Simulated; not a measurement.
# Collinear magnetic orders of GdSi2Ni2, part 2 of 2

Aim: find out whether GdSi2Ni2 carries moments, and which collinear order costs least.

Plane-wave spin-polarised DFT; first run at PBEsol with U = 7.8 eV on Gd f; each input names its own settings.

So far. Step 2 (Run 1 (ferro +++)): The run ends ferromagnetic, with moments up to 7.08 μB; some typed moments fell under 0.15 μB. Step 3 (Start 2: ferri ++−): The run ends ferromagnetic, with moments up to 7.08 μB; some typed moments fell under 0.15 μB.

In doubt: couplings from runs with rigid moments are approximate, which bears on exchange couplings and what follows from them.

### 4. Order 3, typed as antiferro q=(0,1/2,0) +−+−+−

Level of this step: PBEsol with U = 7.8 eV on Gd f; plane-wave spin-polarised DFT, collinear, default PAW files, self-consistent single point.

Wavevectors q are in fractions of the reciprocal vectors of the first cell as typed.

This order needs a doubled cell of 10 atoms.

File input.yaml:

```yaml
crystal:
  lattice:
    - [-1.98451764, 1.98451764, 4.7653204]
    - [3.96903528, -3.96903528, 9.5306408]
    - [1.98451764, 1.98451764, -4.7653204]
  atoms:
    - { symbol: Gd, position: [0.0, 0.0, 0.0], spin: 7.0 }
    - { symbol: Gd, position: [0.0, 0.5, 0.0], spin: -7.0 }
    - { symbol: Si, position: [0.62875996, 0.31437998, 0.0] }
    - { symbol: Si, position: [0.62875996, 0.81437998, 0.0] }
    - { symbol: Si, position: [0.37124004, 0.18562002, 0.0] }
    - { symbol: Si, position: [0.37124004, 0.68562002, 0.0] }
    - { symbol: Ni, position: [0.25, 0.375, 0.5], spin: 1.0 }
    - { symbol: Ni, position: [0.25, 0.875, 0.5], spin: -1.0 }
    - { symbol: Ni, position: [0.75, 0.125, 0.5], spin: 1.0 }
    - { symbol: Ni, position: [0.75, 0.625, 0.5], spin: -1.0 }
magnetization:
  spin_polarized: true
kpoints:
  mp_grid: { grid: [12, 6, 12] }
hamiltonian:
  xc: pbesol
  hubbard:
    sites: [{ species: Gd, l: f, u_eff: 7.8 }]
    projectors: ortho-atomic
scf:
  occupations: { method: fermi_dirac, width: 0.1 }
checkpoint:
  write: ground.run
  compress: false
  write_wavefunctions: false
  write_every: 100000
```

Command:

```
dft run input.yaml --threads 4 --pin off --max-ram 8192MiB --backend cpu --events-out ev --progress --plain --runs-dir out
```

Numbers of over 12 decimals in the logs are rounded to 6 here.

The program printed:

```text
Engine: dft, aarch64-unknown-linux-gnu
Pseudopotentials: kind: paw
Pseudopotential: Gd, paw, valence charge 18, recommended cutoff 420 eV (normal), Gd.paw
Pseudopotential: Si, paw, valence charge 4, recommended cutoff 420 eV (normal), Si.paw
Pseudopotential: Ni, paw, valence charge 18, recommended cutoff 420 eV (normal), Ni.paw
Functional definition: PBEsol
  exchange = pbesol_x
  correlation = pbesol_c
Crystal: 10 atoms, lattice volume = 150.138 Å³
Basis set: ecut = 420 eV, 2933 PW (Γ)
[...]
SCF iter   9: F=—  HF=-44170.486105 eV  |F-HF|=—  |Δ(HF+E_count)|=   2.10e-3  Δρ=1.38e-3 (↑1.38e-3 ↓1.37e-3)  dr2=8.05e-3  dr2_m=1.55e-5  M=-0.000 μB ∫|m|=14.565 μB  β_m=0.65  ethr=2.43e-5  ⟨swp⟩=2.0  Hψ=45743  notcnv=0
SCF iter  10: F=—  HF=-44170.486437 eV  |F-HF|=—  |Δ(HF+E_count)|=   3.33e-4  Δρ=1.56e-3 (↑1.31e-3 ↓1.56e-3)  dr2=9.80e-3  dr2_m=4.44e-5  M=-0.000 μB ∫|m|=14.565 μB  β_m=0.52  ethr=6.49e-6  ⟨swp⟩=2.0  Hψ=45122  notcnv=0
SCF iter  11: F=—  HF=-44170.485879 eV  |F-HF|=—  |Δ(HF+E_count)|=   5.58e-4  Δρ=3.27e-4 (↑3.27e-4 ↓2.15e-4)  dr2=2.04e-4  dr2_m=5.25e-5  M=-0.000 μB ∫|m|=14.566 μB  β_m=0.70  ethr=6.49e-6  ⟨swp⟩=1.1  Hψ=41671  notcnv=0
```

Wall time 6.5 min (4 threads of Arm Neoverse V1, shared host); peak memory 5.1 GiB.

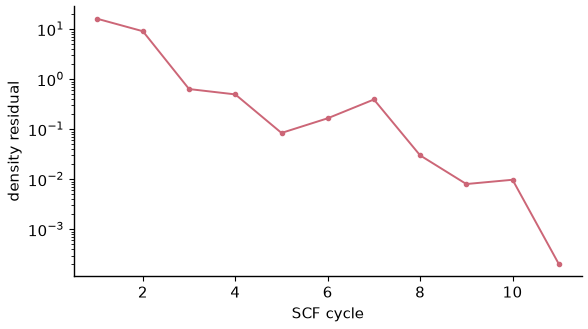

Residual by cycle in this run.

The run was cut off at its time limit.

After 11 cycles the residual stands at 2.0e-4.

### 5. Order 4, typed as antiferro q=(0,0,1/2) +−+−−+

This order needs a doubled cell of 10 atoms.

input.yaml, the sections that differ from step 4:

```yaml
crystal:
  lattice:
    - [-1.98451764, 1.98451764, 4.7653204]
    - [1.98451764, -1.98451764, 4.7653204]
    - [3.96903528, 3.96903528, -9.5306408]
  atoms:
    - { symbol: Gd, position: [0.0, 0.0, 0.0], spin: 7.0 }
    - { symbol: Gd, position: [0.0, 0.0, 0.5], spin: -7.0 }
    - { symbol: Si, position: [0.62875996, 0.62875996, 0.0] }
    - { symbol: Si, position: [0.62875996, 0.62875996, 0.5] }
    - { symbol: Si, position: [0.37124004, 0.37124004, 0.0] }
    - { symbol: Si, position: [0.37124004, 0.37124004, 0.5] }
    - { symbol: Ni, position: [0.25, 0.75, 0.25], spin: 1.0 }
    - { symbol: Ni, position: [0.25, 0.75, 0.75], spin: -1.0 }
    - { symbol: Ni, position: [0.75, 0.25, 0.25], spin: -1.0 }
    - { symbol: Ni, position: [0.75, 0.25, 0.75], spin: 1.0 }
kpoints:
  mp_grid: { grid: [12, 12, 6] }
# magnetization, hamiltonian, scf, checkpoint: as in step 4
```

The program printed:

```text
Engine: dft, aarch64-unknown-linux-gnu
Pseudopotentials: kind: paw
Pseudopotential: Gd, paw, valence charge 18, recommended cutoff 420 eV (normal), Gd.paw
Pseudopotential: Si, paw, valence charge 4, recommended cutoff 420 eV (normal), Si.paw
Pseudopotential: Ni, paw, valence charge 18, recommended cutoff 420 eV (normal), Ni.paw
Functional definition: PBEsol
  exchange = pbesol_x
  correlation = pbesol_c
Crystal: 10 atoms, lattice volume = 150.138 Å³
Basis set: ecut = 420 eV, 2933 PW (Γ)
[...]
preconditioner: auto → Kerker (q_TF=auto, 2.643 Å⁻¹)  [metal: Δε(μ)=0.003 eV  Ē_g=10.621 eV  σ=0.100 eV  W_gap=0.01  n_scr=58 (ndim 8)  ℏωp=28.4 eV  f_vac=0.000  D(μ)=6.38/eV (n_scr^D=58)]
spin=Collinear: Kerker preconditioning applied to the charge; magnetization (m = ρ↑ − ρ↓) channel mixes plain (no charge-response kernel on spin).
SCF iter   2: F=—  HF=-44170.488676 eV  |F-HF|=—  |Δ(HF+E_count)|=         —  Δρ=5.18e-4 (↑5.18e-4 ↓5.15e-4)  dr2=1.40e-3  dr2_m=1.19e-7  M=0.000 μB ∫|m|=14.587 μB  β_m=0.30  ethr=1.34e-8  ⟨swp⟩=3.0  Hψ=85548  notcnv=0
Mixer restart at iter 2: flushing history
Error: SIGTERM received: cancelled by the caller after 2 completed SCF iterations
```

Wall time 6.3 min (4 threads); peak memory 4.8 GiB.

The run was cut off at its time limit.

The program's message: “Error: SIGTERM received: cancelled by the caller after 2 completed SCF iterations”

### 6. Start 5: antiferro q=(0,1/2,0) +−+−−+

This order needs a doubled cell of 10 atoms.

input.yaml, the sections that differ from step 5:

```yaml
crystal:
  lattice:
    - [-1.98451764, 1.98451764, 4.7653204]
    - [3.96903528, -3.96903528, 9.5306408]
    - [1.98451764, 1.98451764, -4.7653204]
  atoms:
    - { symbol: Gd, position: [0.0, 0.0, 0.0], spin: 7.0 }
    - { symbol: Gd, position: [0.0, 0.5, 0.0], spin: -7.0 }
    - { symbol: Si, position: [0.62875996, 0.31437998, 0.0] }
    - { symbol: Si, position: [0.62875996, 0.81437998, 0.0] }
    - { symbol: Si, position: [0.37124004, 0.18562002, 0.0] }
    - { symbol: Si, position: [0.37124004, 0.68562002, 0.0] }
    - { symbol: Ni, position: [0.25, 0.375, 0.5], spin: 1.0 }
    - { symbol: Ni, position: [0.25, 0.875, 0.5], spin: -1.0 }
    - { symbol: Ni, position: [0.75, 0.125, 0.5], spin: -1.0 }
    - { symbol: Ni, position: [0.75, 0.625, 0.5], spin: 1.0 }
kpoints:
  mp_grid: { grid: [12, 6, 12] }
# magnetization, hamiltonian, scf, checkpoint: as in step 5
```

The program printed:

```text
Engine: dft, aarch64-unknown-linux-gnu
Pseudopotentials: kind: paw
Pseudopotential: Gd, paw, valence charge 18, recommended cutoff 420 eV (normal), Gd.paw
Pseudopotential: Si, paw, valence charge 4, recommended cutoff 420 eV (normal), Si.paw
Pseudopotential: Ni, paw, valence charge 18, recommended cutoff 420 eV (normal), Ni.paw
Functional definition: PBEsol
  exchange = pbesol_x
  correlation = pbesol_c
Crystal: 10 atoms, lattice volume = 150.138 Å³
Basis set: ecut = 420 eV, 2933 PW (Γ)
[...]
spin=Collinear: Kerker preconditioning applied to the charge; magnetization (m = ρ↑ − ρ↓) channel mixes plain (no charge-response kernel on spin).
SCF iter   2: F=—  HF=-44170.500409 eV  |F-HF|=—  |Δ(HF+E_count)|=         —  Δρ=6.88e-3 (↑6.88e-3 ↓6.60e-3)  dr2=2.85e-1  dr2_m=3.35e-5  M=-0.000 μB ∫|m|=14.557 μB  β_m=0.30  ethr=7.00e-7  ⟨swp⟩=3.0  Hψ=81422  notcnv=0
Mixer restart at iter 2: flushing history
SCF iter   3: F=—  HF=-44170.513341 eV  |F-HF|=—  |Δ(HF+E_count)|=   1.29e-2  Δρ=1.00e-2 (↑9.75e-3 ↓1.00e-2)  dr2=4.62e-1  dr2_m=3.14e-5  M=0.002 μB ∫|m|=14.559 μB  β_m=0.14  ethr=7.00e-7  ⟨swp⟩=3.5  Hψ=97608  notcnv=0
```

It took 6.5 min on 4 threads; peak memory 4.6 GiB.

The run was cut off at its time limit.

### 7. Ranking

Lowest of the starts tried; no proof of the ground state; magnetic atoms are those with over 0.25 μB in the lowest state with moments; «order kept» is no where a typed moment turned over or fell under 0.15 μB. Ranking, by row:

```csv
typed order,final state,order kept,energy over the lowest (meV an atom),energy (meV a magnetic atom),largest moment (μB),net moment (μB a cell),atoms
ferri ++-,ferromagnetic,no,0,0,7.077,7.242,5
ferro +++,ferromagnetic,no,0,0,7.077,7.242,5
```

### 8. Outcome

| Property | Result |
| --- | --- |
| lowest of the finished runs | ferromagnetic (typed ferri ++−) |
| largest site moment in that state | 7.08 μB |
| net moment a cell in that state | 7.24 μB |

**Reading.** Of the runs that finished, the ferromagnetic state from the start «ferri ++−» lies lowest, with moments up to 7.08 μB. A coupling run on the lowest state with moments reads a negative rotation (-3.0 meV a cell at q = (0.42, -0.42, 0.42) of its cell, a point of a coarse mesh), so another order, collinear or not, may lie lower; for orders in the ranking the self-consistent energies outweigh this reading. Not in the ranking, since the run did not finish: «antiferro q=(0,1/2,0) +−+−+−», «antiferro q=(0,0,1/2) +−+−−+» and «antiferro q=(0,1/2,0) +−+−−+». When it was cut, «antiferro q=(0,1/2,0) +−+−+−» had a Harris–Foulkes energy 0.43 meV an atom below the lowest ranked state, so the ranking may miss the ground state.

Caveats: Only free energies at a smearing of 0.1 eV are compared; with states at the Fermi level the differences shift at zero width. Only the starts of this study were tried; further patterns, canted and longer-period orders are not in the ranking. The cell is a computed entry of a database, at its computed volume; whether it is the phase that this substance takes at low temperature was not checked, so the results belong to this structure alone. The 4f shell is half filled, so it carries no orbital moment to first order.

[Logs and program files are shortened in this print: banners, set-up blocks, solver, clock and traceback lines can be left out without a mark of their own.]

[Logs are printed without paths, hosts, clocks, repeated set-up lines and the standing remarks that a program may print on its own settings, such as how far it seeks lower states.]

[Hosts, paths, dates, database ids (printed as entryN), source tags and the programs' standing remarks are cut or masked in the printed files.]

[Where a cell is said to come from a database of computed structures, the database is the Materials Project.]
